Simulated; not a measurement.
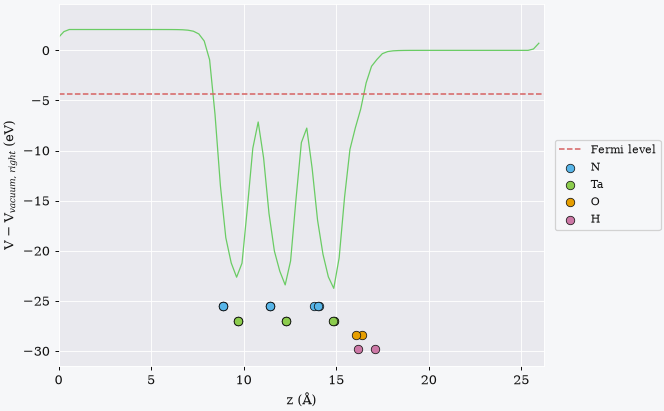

Plane-averaged electrostatic potential energy of an electron across the slab; circles at the bottom mark the heights of the atoms.

The input:

```
crystal:
  lattice:
    - [5.7615861975, 0.0, 0.0]
    - [0.0, 5.8570264691, 0.0]
    - [0.0, 0.0, 26.241222665]
  atoms:
    - { symbol: "N", position: [0.0, 0.75, 0.3048638435] }
    - { symbol: "N", position: [0.0, 0.25, 0.3048638435] }
    - { symbol: "N", position: [0.5, 0.75, 0.3048638435] }
    - { symbol: "N", position: [0.5, 0.25, 0.3048638435] }
    - { symbol: Ta, position: [0.25, 0.0, 0.3370799092] }
    - { symbol: Ta, position: [0.25, 0.5, 0.3370799092] }
    - { symbol: Ta, position: [0.75, 0.0, 0.3370799092] }
    - { symbol: Ta, position: [0.75, 0.5, 0.3370799092] }
    - { symbol: "N", position: [0.0, 0.5, 0.4015120405] }
    - { symbol: "N", position: [0.0, 0.0, 0.4015120405] }
    - { symbol: "N", position: [0.5, 0.5, 0.4015120405] }
    - { symbol: "N", position: [0.5, 0.0, 0.4015120405] }
    - { symbol: Ta, position: [0.2500716254, 0.7495690774, 0.435751796] }
    - { symbol: Ta, position: [0.2489350752, 0.2504521471, 0.4341816631] }
    - { symbol: Ta, position: [0.749928158, 0.7495686796, 0.4357512303] }
    - { symbol: Ta, position: [0.7510651095, 0.2504524181, 0.434181212] }
    - { symbol: "N", position: [-1.1238e-06, 0.2467005335, 0.5013710453] }
    - { symbol: "N", position: [-2.6008e-06, 0.7472334333, 0.5021482938] }
    - { symbol: "N", position: [0.5000012183, 0.2527548415, 0.4931109756] }
    - { symbol: "N", position: [0.500000604, 0.7475924511, 0.5000651047] }
    - { symbol: Ta, position: [0.2605876512, 0.4935350021, 0.5338131717] }
    - { symbol: Ta, position: [0.2561700374, 0.0038212508, 0.5327588504] }
    - { symbol: Ta, position: [0.739411075, 0.4935342397, 0.5338144907] }
    - { symbol: Ta, position: [0.7438297326, 0.0038216826, 0.5327599705] }
    - { symbol: O, position: [-4.6225e-06, 0.4781684827, 0.5909112165] }
    - { symbol: O, position: [0.4999970761, 0.2239769175, 0.5794905474] }
    - { symbol: H, position: [5.988e-07, -0.006655954, 0.5824284302] }
    - { symbol: H, position: [-3.1041e-06, 0.5863441574, 0.6188163181] }
basis:
  ecutwfc: 420
kpoints:
  mp_grid: { grid: [3, 3, 1] }
hamiltonian:
  xc: pbe
  dispersion: d3bj
scf:
  occupations: { method: gaussian, width: 0.1 }
output:
  forces: true
  eigenvalues: true
  write_density: true
  volumetric_format: npy
efield:
  axis: 3
  dipole_correction: true
  ramp_width: 0.04
```

Run as:
```bash
dft run input.yaml --threads 4 --pin off --max-ram 10240MiB --backend cpu --events-out ev --progress --plain --runs-dir out
```

Q: Read off the work function of each face.

A: The work function is 4.33 eV at the right face and 6.41 eV at the left.

Q: Do the two faces differ, and what does that say about the slab's dipole?

A: The vacuum level is 2.08 eV higher at the left than at the right, so the slab carries a dipole along its normal; the ramp in the vacuum, at or near the edge of the plot, is the dipole correction that keeps each side flat.

Q: How thick are slab and vacuum?

A: The outermost atoms are 8.2 Å apart, which leaves 18.0 Å of vacuum in a cell 26.2 Å high.

The atoms aren't at rest in this cell (largest force 3.3 eV/Å), so the relaxed material can differ. Spin-orbit coupling is left out, which matters for Ta.

Time and hardware: the PBE+D3(BJ) single point behind this (28 atoms in its input) took 9.7 s of wall time on 4 threads of Intel Xeon 6975P-C (Granite Rapids), with a peak memory of 2.4 GiB. The host was shared, so the time is rough. The program was a development build.
